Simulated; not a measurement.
# Vibrational modes of EuCd₂As₂

EuCd₂As₂ (space group P3̄m1, No. 164), with a = 4.419 Å and c = 7.210 Å. The arrows show how the atoms move in three of the vibrations at the zone centre; half a period later all arrows turn round. Modes computed with PBEsol+U by linear response (a plane-wave cutoff of 420 eV and 9 × 9 × 6 k-points), at the computed lattice constants.

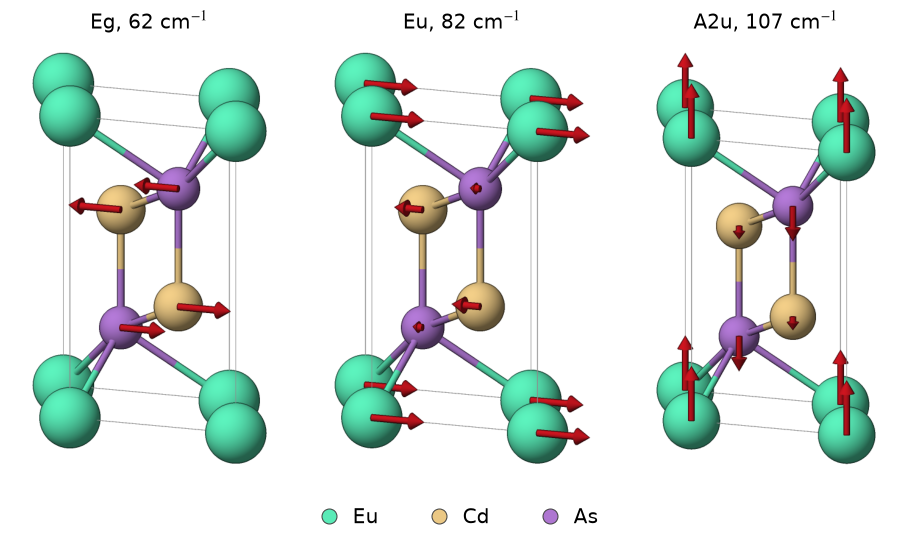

- The Eg mode at 62 cm⁻¹ is twofold, so the motion can also point elsewhere; in it the Eu atom stays at rest and the Cd atoms and the As atoms move.
- The Eu mode at 82 cm⁻¹ is twofold, so the motion can also point elsewhere; in it Eu has 68 % of the kinetic energy.
- The A2u mode at 107 cm⁻¹: Eu has 67 % of the kinetic energy.

The run is spin-polarised and ferromagnetic; other magnetic orders weren't compared here.

Run time: 84 s on 1 × NVIDIA GB200 with 16 threads of Arm Neoverse V2, shared host (DFPT phonons, PBEsol+U, spin-polarised, EuCd2As2, 5 atoms, k-mesh 9×9×6, cutoff 420 eV).
